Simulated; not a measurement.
# C2H3NOS: single points with varied inputs

How do the results and run time of C2H3NOS respond when the settings are drawn wide?

Computed with an electronic-structure code, Gaussian basis. Level: the settings change from run to run.

### Step 1. The geometry

The structure was relaxed beforehand with PBE0-D4 in a triple-zeta def2 set.

SMILES `N#CC(O)S`, 8 atoms, charge 0, spin multiplicity 1.

Atoms are counted from 1 here; the program's logs count them from 0.

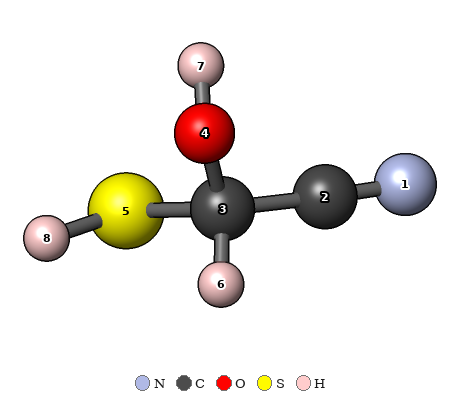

The structure; nitrogen light blue, carbon dark grey, oxygen red, sulfur yellow, hydrogen pink; atoms are numbered from 1 in the order of the file.

### Step 2. wB97M-V/6-31G

Options: high accuracy, the search for lower states set to off.

in.yaml

```yaml
crystal:
  periodic: [false, false, false]
  atoms:
    - {symbol: N, position_ang: [1.087930, -1.875757, 1.367812]}
    - {symbol: C, position_ang: [0.642419, -0.943966, 0.864400]}
    - {symbol: C, position_ang: [0.095217, 0.234309, 0.180893]}
    - {symbol: O, position_ang: [0.881287, 0.640994, -0.889733]}
    - {symbol: S, position_ang: [-1.627433, -0.188863, -0.259066]}
    - {symbol: H, position_ang: [0.081034, 1.065193, 0.887646]}
    - {symbol: H, position_ang: [0.867427, -0.049398, -1.562787]}
    - {symbol: H, position_ang: [-1.935779, 1.060387, -0.644965]}
basis:
  gaussian: {orbitals: 6-31G}
hamiltonian: {xc: {name: wB97M-V}}
accuracy: high
scf: {lower_state_search: off}
output: {forces: true}
```

Command:

```bash
> dft run in.yaml --threads 2 --pin off --events-out ev --progress --plain --max-ram 4352MiB
```

Log:

```text
Functional definition: wB97M-V
  name "wB97M-V"
  cite "Mardirossian & Head-Gordon, J. Chem. Phys. 144, 214110 (2016) doi:10.1063/1.4952647"
  cite "Becke, J. Chem. Phys. 107, 8554 (1997) doi:10.1063/1.475007"
  cite "Vydrov & Van Voorhis, J. Chem. Phys. 133, 244103 (2010) doi:10.1063/1.3521275"
  # Of w^i u^j: cxij and so on, Table III.
  parameter omega = 0.3/bohr
  parameter cx = 0.15
  parameter cx01 = 1.007
  parameter cx10 = 0.259
  parameter css00 = 0.443
  parameter css04 = -1.437
  parameter css10 = -4.535
  parameter css20 = -3.390
  parameter css43 = 4.278
  parameter cos00 = 1.000
  parameter cos10 = 1.358
  parameter cos20 = 2.924
  parameter cos21 = -8.812
  parameter cos60 = -1.390
  parameter cos61 = 9.142
  parameter b = 6.0
  parameter c = 0.01
  gx(w, u) = 1 - cx + cx01*u + cx10*w
  gss(w, u) = css00 + css04*u^4 + css10*w + css20*w^2 + css43*w^4*u^3
  gos(w, u) = cos00 + cos10*w + (cos20 + cos21*u)*w^2 + (cos60 + cos61*u)*w^6
  exchange = spin_sum(e_x_unif_sr(omega)*gx(b97_w, b97_u_x)) + cx*exact_x_sr(omega) + exact_x_lr(omega)
  correlation = spin_sum(e_c_pw_mod_same_spin*gss(b97_w, b97_u_same))
      + integral(e_c_pw_mod_opposite_spin*gos(b97_w_opposite, b97_u_opposite)) + vv10(b, c)
these checks for a lower state are left out or cut short: stability, starts, cluster_reference, orbital_swaps, neighbouring_geometries, increment
1373 factors; integrals over basis functions are off by at most 4.0e-9 eV
334 factors; integrals over basis functions are off by at most 1.9e-9 eV
mean field evaluation 1: about -16482.9251 eV, gradient 4.9e1 eV
mean field evaluation 2: about -16479.9155 eV, gradient 6.5e1 eV
mean field evaluation 4: about -16488.0398 eV, gradient 3.4e0 eV
mean field evaluation 8: about -16488.1913 eV, gradient 1.3e-1 eV
mean field evaluation 16: about -16488.1914 eV, gradient 5.4e-5 eV
mean field -16488.19137584 eV, -605.9298569648 hartree, gradient 2.7e-8 eV, S^2 0.000000; 0 other end points of the search recorded, 0 dependent functions left out
the calculation of the forces begins
reference -16488.19137887 eV, -605.9298570759 hartree; 23, 23 occupied and 32, 32 virtual orbitals, 1373 factors
Total energy: -16488.19137887 eV, -605.9298570759 hartree
Atom 0 at     1.087930    -1.875757     1.367812 Å, force     0.937140    -1.907361     1.028190 eV/Å
Atom 1 at     0.642419    -0.943966     0.864400 Å, force    -0.777119     1.707363    -0.878107 eV/Å
Atom 2 at     0.095217     0.234309     0.180893 Å, force     0.392754     0.061685     1.666210 eV/Å
Atom 3 at     0.881287     0.640994    -0.889733 Å, force     0.510958     0.645778    -0.562431 eV/Å
Atom 4 at    -1.627433    -0.188863    -0.259066 Å, force    -1.017835    -0.822074    -0.216292 eV/Å
Atom 5 at     0.081034     1.065193     0.887646 Å, force     0.033103     0.022471    -0.056165 eV/Å
Atom 6 at     0.867427    -0.049398    -1.562787 Å, force     0.185820    -0.370347    -0.736555 eV/Å
Atom 7 at    -1.935779     1.060387    -0.644965 Å, force    -0.264820     0.662484    -0.244850 eV/Å
Dipole moment:    -0.278910     0.492848    -0.331623 e Å
Checks for a lower state left out: stability, starts, cluster_reference, orbital_swaps, neighbouring_geometries, increment
```

Run time: 27 s. Hardware: 2 threads of Arm Neoverse V1, shared host.

Largest force 2.361 eV/Å, dipole 3.15 D.

### Step 3. PBE/def2-TZVPP

Options: relativity set to scalar, high accuracy.

Edit in.yaml of step 2 so:

```diff
@@ -12,6 +12,5 @@
 basis:
-  gaussian: {orbitals: 6-31G}
-hamiltonian: {xc: {name: wB97M-V}}
+  gaussian: {orbitals: def2-TZVPP}
+hamiltonian: {xc: {name: PBE}, pseudopotentials: {relativity: scalar}}
 accuracy: high
-scf: {lower_state_search: off}
 output: {forces: true}
```

Launched as before.

Log:

```text
Functional definition: PBE
  name "PBE"
  cite "Perdew, Burke & Ernzerhof, Phys. Rev. Lett. 77, 3865 (1996) doi:10.1103/PhysRevLett.77.3865"
  parent pbe
  parameter kappa = 0.804
  parameter beta = 0.06672455060314922
  exchange = pbe_x(kappa = kappa, mu = beta*pi^2/3)
  correlation = pbe_c(beta = beta)
3589 factors; integrals over basis functions are off by at most 1.3e-8 eV
mean field evaluation 1: about -16505.7862 eV, gradient 6.9e1 eV
mean field evaluation 2: about -16477.7879 eV, gradient 1.3e2 eV
mean field evaluation 4: about -16514.2930 eV, gradient 1.8e1 eV
mean field evaluation 8: about -16514.9481 eV, gradient 5.9e-1 eV
mean field evaluation 16: about -16514.9448 eV, gradient 2.4e-4 eV
mean field -16514.94479679 eV, -606.9130270503 hartree, gradient 2.0e-8 eV, S^2 0.000000; 0 other end points of the search recorded, 0 dependent functions left out
the calculation of the forces begins
reference -16514.94480004 eV, -606.9130271699 hartree; 23, 23 occupied and 185, 185 virtual orbitals, 3589 factors
Total energy: -16514.94480004 eV, -606.9130271699 hartree
Relativity: scalar
Atom 0 at     1.087930    -1.875757     1.367812 Å, force     0.665967    -1.333300     0.714906 eV/Å
Atom 1 at     0.642419    -0.943966     0.864400 Å, force    -0.627579     1.136698    -0.578130 eV/Å
Atom 2 at     0.095217     0.234309     0.180893 Å, force    -0.007403    -0.147526     0.247794 eV/Å
Atom 3 at     0.881287     0.640994    -0.889733 Å, force     0.390933     0.587237    -0.143616 eV/Å
Atom 4 at    -1.627433    -0.188863    -0.259066 Å, force    -0.362637    -0.308306    -0.014836 eV/Å
Atom 5 at     0.081034     1.065193     0.887646 Å, force    -0.001845     0.211883     0.146840 eV/Å
Atom 6 at     0.867427    -0.049398    -1.562787 Å, force    -0.010976    -0.348235    -0.322024 eV/Å
Atom 7 at    -1.935779     1.060387    -0.644965 Å, force    -0.046461     0.201549    -0.050933 eV/Å
Dipole moment:    -0.274131     0.505561    -0.361675 e Å
```

It took 20 s on 2 threads of Arm Neoverse V1, shared host; peak memory 1 GiB.

Largest force 1.653 eV/Å, dipole 3.26 D.

### Step 4. B97M-V/aug-cc-pVTZ

Options: high accuracy.

Edit in.yaml of step 3 so:

```diff
@@ -12,4 +12,4 @@
 basis:
-  gaussian: {orbitals: def2-TZVPP}
-hamiltonian: {xc: {name: PBE}, pseudopotentials: {relativity: scalar}}
+  gaussian: {orbitals: aug-cc-pVTZ}
+hamiltonian: {xc: {name: B97M-V}}
 accuracy: high
```

Launched as before.

Log:

```text
Functional definition: B97M-V
  name "B97M-V"
  cite "Mardirossian & Head-Gordon, J. Chem. Phys. 142, 074111 (2015) doi:10.1063/1.4907719"
  cite "Becke, J. Chem. Phys. 107, 8554 (1997) doi:10.1063/1.475007"
  cite "Vydrov & Van Voorhis, J. Chem. Phys. 133, 244103 (2010) doi:10.1063/1.3521275"
  # Of w^i u^j: cxij and so on, Table III.
  parameter cx00 = 1.000
  parameter cx01 = 1.308
  parameter cx02 = 1.901
  parameter cx10 = 0.416
  parameter cx11 = 3.070
  parameter css00 = 1.000
  parameter css02 = -1.855
  parameter css10 = -5.668
  parameter css32 = -20.497
  parameter css42 = -20.364
  parameter cos00 = 1.000
  parameter cos01 = 1.573
  parameter cos03 = -6.298
  parameter cos10 = 2.535
  parameter cos32 = -6.427
  parameter b = 6.0
  parameter c = 0.01
  gx(w, u) = cx00 + cx01*u + cx02*u^2 + (cx10 + cx11*u)*w
  gss(w, u) = css00 + css02*u^2 + css10*w + (css32*w^3 + css42*w^4)*u^2
  gos(w, u) = cos00 + cos01*u + cos03*u^3 + cos10*w + cos32*w^3*u^2
  exchange = spin_sum(e_x_unif_s*gx(b97_w, b97_u_x))
  correlation = spin_sum(e_c_pw_mod_same_spin*gss(b97_w, b97_u_same))
      + integral(e_c_pw_mod_opposite_spin*gos(b97_w_opposite, b97_u_opposite)) + vv10(b, c)
4583 factors; integrals over basis functions are off by at most 3.3e-9 eV
mean field evaluation 1: about -16485.4485 eV, gradient 6.2e1 eV
mean field evaluation 2: about -16471.0505 eV, gradient 1.0e2 eV
mean field evaluation 4: about -16492.8844 eV, gradient 1.2e1 eV
mean field evaluation 8: about -16493.2112 eV, gradient 3.8e-1 eV
mean field evaluation 16: about -16493.2115 eV, gradient 4.5e-5 eV
mean field -16493.21146847 eV, -606.1143419661 hartree, gradient 9.7e-8 eV, S^2 0.000000; 0 other end points of the search recorded, 0 dependent functions left out
the calculation of the forces begins
reference -16493.21147734 eV, -606.1143422920 hartree; 23, 23 occupied and 280, 280 virtual orbitals, 4583 factors
Total energy: -16493.21147734 eV, -606.1143422920 hartree
Atom 0 at     1.087930    -1.875757     1.367812 Å, force     0.058920    -0.103694     0.052459 eV/Å
Atom 1 at     0.642419    -0.943966     0.864400 Å, force    -0.121033     0.241158    -0.148957 eV/Å
Atom 2 at     0.095217     0.234309     0.180893 Å, force     0.109539    -0.043323     0.429761 eV/Å
Atom 3 at     0.881287     0.640994    -0.889733 Å, force     0.074833    -0.005371    -0.181556 eV/Å
Atom 4 at    -1.627433    -0.188863    -0.259066 Å, force    -0.120467     0.027352    -0.057435 eV/Å
Atom 5 at     0.081034     1.065193     0.887646 Å, force     0.014705    -0.153982    -0.198060 eV/Å
Atom 6 at     0.867427    -0.049398    -1.562787 Å, force    -0.010521     0.073840     0.098085 eV/Å
Atom 7 at    -1.935779     1.060387    -0.644965 Å, force    -0.005975    -0.035980     0.005701 eV/Å
Dipole moment:    -0.277500     0.508595    -0.349607 e Å
```

Wall time 2.3 min (2 threads of Arm Neoverse V1, shared host); peak memory 2.9 GiB.

Largest force 0.446 eV/Å, dipole 3.25 D.

### Step 5. SVWN5/pcseg-2

Set apart from the defaults: a grid of angular degree 11.

Edit in.yaml of step 4 so:

```diff
@@ -12,5 +12,3 @@
 basis:
-  gaussian: {orbitals: aug-cc-pVTZ}
-hamiltonian: {xc: {name: B97M-V}}
-accuracy: high
-output: {forces: true}
+  gaussian: {orbitals: pcseg-2, final_grid: {core_spheres: 5, valence_spheres: 4, degree: 11}}
+hamiltonian: {xc: {name: SVWN5}}
```

Launched as before.

Log:

```text
Functional definition: SVWN5
  name "SVWN5"
  cite "Dirac, Proc. Camb. Phil. Soc. 26, 376 (1930) doi:10.1017/S0305004100016108"
  cite "Slater, Phys. Rev. 81, 385 (1951) doi:10.1103/PhysRev.81.385"
  cite "Vosko, Wilk & Nusair, Can. J. Phys. 58, 1200 (1980) doi:10.1139/p80-159"
  exchange = slater_x
  correlation = vwn5_c
1032 factors; their error is unknown
mean field evaluation 1: about -16404.2388 eV, gradient 7.1e1 eV
mean field evaluation 2: about -16374.8987 eV, gradient 1.3e2 eV
mean field evaluation 4: about -16413.5067 eV, gradient 1.8e1 eV
mean field evaluation 8: about -16414.1876 eV, gradient 1.7e-1 eV
mean field evaluation 16: about -16414.1279 eV, gradient 2.0e-3 eV
mean field -16414.12787722 eV, -603.2080735923 hartree, gradient 3.1e-5 eV, S^2 0.000000; 0 other end points of the search recorded, 0 dependent functions left out
reference -16414.12791020 eV, -603.2080748042 hartree; 23, 23 occupied and 173, 173 virtual orbitals, 1032 factors
Total energy: -16414.12791020 eV, -603.2080748042 hartree
```

Run time: 1.1 s. Hardware: 2 threads of Arm Neoverse V1, shared host.

### Step 6. B3LYP/def2-mTZVPP

This run has density fitting with def2-universal-jkfit, a point charge of 1.00 e beside it, the search for lower states set to full.

Edit in.yaml of step 5 so:

```diff
@@ -12,3 +12,5 @@
 basis:
-  gaussian: {orbitals: pcseg-2, final_grid: {core_spheres: 5, valence_spheres: 4, degree: 11}}
-hamiltonian: {xc: {name: SVWN5}}
+  gaussian: {orbitals: def2-mTZVPP, fitting: {mean_field: def2-universal-jkfit}, point_charges: [{charge: 1.00, position_ang: [4.350, -0.877, -0.222]}]}
+hamiltonian: {xc: {name: B3LYP}}
+scf: {lower_state_search: full}
+output: {forces: true}
```

Same command.

Log:

```text
Functional definition: B3LYP
  name "B3LYP"
  cite "Stephens, Devlin, Chabalowski & Frisch, J. Phys. Chem. 98, 11623 (1994) doi:10.1021/j100096a001"
  cite "Becke, Phys. Rev. A 38, 3098 (1988) doi:10.1103/PhysRevA.38.3098"
  cite "Lee, Yang & Parr, Phys. Rev. B 37, 785 (1988) doi:10.1103/PhysRevB.37.785"
  cite "Vosko, Wilk & Nusair, Can. J. Phys. 58, 1200 (1980) doi:10.1139/p80-159"
  parameter a0 = 0.2
  parameter ax = 0.72
  parameter ac = 0.81
  exchange = (1 - a0 - ax)*slater_x + ax*b88_x + a0*exact_x
  correlation = (1 - ac)*vwn_rpa_c + ac*lyp_c
486 factors; integrals over basis functions are off by at most 8.8e-1 eV
mean field evaluation 1: about -16489.1384 eV, gradient 6.4e1 eV
mean field evaluation 2: about -16489.1387 eV, gradient 6.4e1 eV
mean field evaluation 4: about -16496.1530 eV, gradient 2.2e1 eV
mean field evaluation 8: about -16497.1804 eV, gradient 1.6e-1 eV
mean field evaluation 16: about -16497.1805 eV, gradient 7.0e-5 eV
mean field -16497.18050460 eV, -606.2602013533 hartree, gradient 7.0e-5 eV, S^2 0.000000; 0 other end points of the search recorded, 0 dependent functions left out
the calculation of the forces begins
reference -16497.18072579 eV, -606.2602094820 hartree; 23, 23 occupied and 105, 105 virtual orbitals, 486 factors
Total energy: -16497.18072579 eV, -606.2602094820 hartree
Atom 0 at     1.087930    -1.875757     1.367812 Å, force     0.461933    -0.240395     0.029982 eV/Å
Atom 1 at     0.642419    -0.943966     0.864400 Å, force    -0.047118     0.207398    -0.043190 eV/Å
Atom 2 at     0.095217     0.234309     0.180893 Å, force    -0.469681     0.076669     0.712235 eV/Å
Atom 3 at     0.881287     0.640994    -0.889733 Å, force     0.940640     0.090573    -0.365243 eV/Å
Atom 4 at    -1.627433    -0.188863    -0.259066 Å, force    -0.398452    -0.241887    -0.126792 eV/Å
Atom 5 at     0.081034     1.065193     0.887646 Å, force     0.029357     0.018457    -0.007671 eV/Å
Atom 6 at     0.867427    -0.049398    -1.562787 Å, force    -0.282966    -0.017401    -0.305263 eV/Å
Atom 7 at    -1.935779     1.060387    -0.644965 Å, force    -0.064913     0.148260    -0.026646 eV/Å
Dipole moment:    -0.646660     0.559440    -0.348559 e Å
```

It took 1.9 s on 2 threads of Arm Neoverse V1, shared host.

Largest force 1.013 eV/Å, dipole 4.44 D.

[end of part 1 of 2]
